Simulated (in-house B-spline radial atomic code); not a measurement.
**Sr⁺: starting-point dependence of G0W0 and RPA**

G0W0 and RPA are one-shot methods. How much does the choice of start matter for Sr⁺?

Method: RPA, second order, AC-SOSEX and G0W0 (contour deformation) on a scalar-relativistic mean field, all electrons; no spin-orbit coupling, Breit or QED terms, no two-electron picture change. Code: an in-house B-spline radial atomic code, version 1.

## (1) What is computed

| Quantity | Value |
| --- | --- |
| element | strontium (Z = 38) |
| charge | +1 |
| electrons | 37 |
| configuration | [Kr] 5s1 |
| next ion, run as well | [Ar] 3d10 4s2 4p6 |
| Hamiltonian | scalar-relativistic (spin-free one-electron X2C), finite nucleus |
| starts | Hartree-Fock, LDA (VWN5), PBE, PBE0, r2SCAN, HSE06, B3LYP, SCAN, TPSS, BHandHLYP, CAM-B3LYP, LC-ωPBE, ωB97X, PBEsol, BLYP, r2SCAN0, exchange-only LDA |

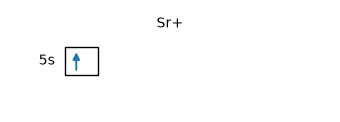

The shells outside the core, filled by Hund's rule for the drawing.

## (2) The run with the Hartree-Fock start

The run's settings:

```ini
Z = 38
electrons = 37.0
configuration = [Kr] 5s1
hamiltonian = x2c
method = hf
lmax = 9
rms_radius = 4.224
spin_polarised = True
box_radius = 23.78
intervals = 71
```

Launch:

```bash
$ python run_gw.py task.json out
```

task.json lists these runs, among others, and the program works through them in turn.

The runs that follow: The run with the LDA (VWN5) start; The run with the PBE start; The run with the PBE0 start; The run with the r2SCAN start; The run with the HSE06 start; The run with the B3LYP start; The run with the SCAN start; The run with the TPSS start; The run with the BHandHLYP start; The run with the CAM-B3LYP start; The run with the LC-ωPBE start; The run with the ωB97X start; The run with the PBEsol start; The run with the BLYP start; The run with the r2SCAN0 start; The run with the exchange-only LDA start.

Q: Predict the outcome of this session. Wanted: highest level, mean field; highest level, G0W0; RPA correlation energy; RPA+SOSEX.

The runs gave:

```
                                       quantity                                                          value
highest level, mean field (range over the runs)                                             -10.94 to -8.27 eV
      highest level, G0W0 (range over the runs)                                            -11.54 to -11.29 eV
                         RPA correlation energy                                       -2.741 to -2.490 hartree
                                      RPA+SOSEX                                     -1.9015 to -1.7316 hartree
                          runs without a result                                                        1 of 17
          measured ionisation energy (5s shell)  11.030 eV (NIST Atomic Spectra Database, ionization energies)
            G0W0 removal energy less that value                                            +0.264 to +0.509 eV
```

**Reading.** The starts spread the highest level over 2.67 eV; after G0W0 0.25 eV remain, 9.2 % of that. On the semilocal starts the correction is downwards, 2.7 to 3.2 eV, since their self-interaction lifts occupied levels. The RPA energy is largest in size on LDA (VWN5) and smallest on Hartree-Fock, 9.2 % apart; over the runs it loosely follows the gap of the start, as smaller excitation energies give more correlation. Against the measured ionisation energy, 11.030 eV, G0W0 is nearest on Hartree-Fock (+0.26 eV) and farthest on LDA (VWN5) (+0.51 eV). Breit and QED terms, left out, are small for this s level; most of the miss belongs to G0W0 and the Hamiltonian used. Read as a removal energy, the bare PBE level is off by -2.36 eV (-21 %) and the nearest bare level, LC-ωPBE's, by -0.0920 eV. As differences of total energies the mean miss over the starts is 0.20 eV for mean field, 0.38 eV for RPA, 0.11 eV for RPA+SOSEX. Times range from 8.4 s (r2SCAN0) to 18 s (ωB97X), a factor of 2.1; their misses are +0.32 eV (ωB97X) and +0.42 eV (r2SCAN0).

**Sources of the measured values.**

NIST Atomic Spectra Database, ionization energies reports: ionisation energy of Sr⁺ 11.0303 eV.

Run times: 11 timed runs behind this (1 unconverged or failed) lasted 3.6 to 18 s of wall time each (median 10 s), on one thread (processor not recorded).
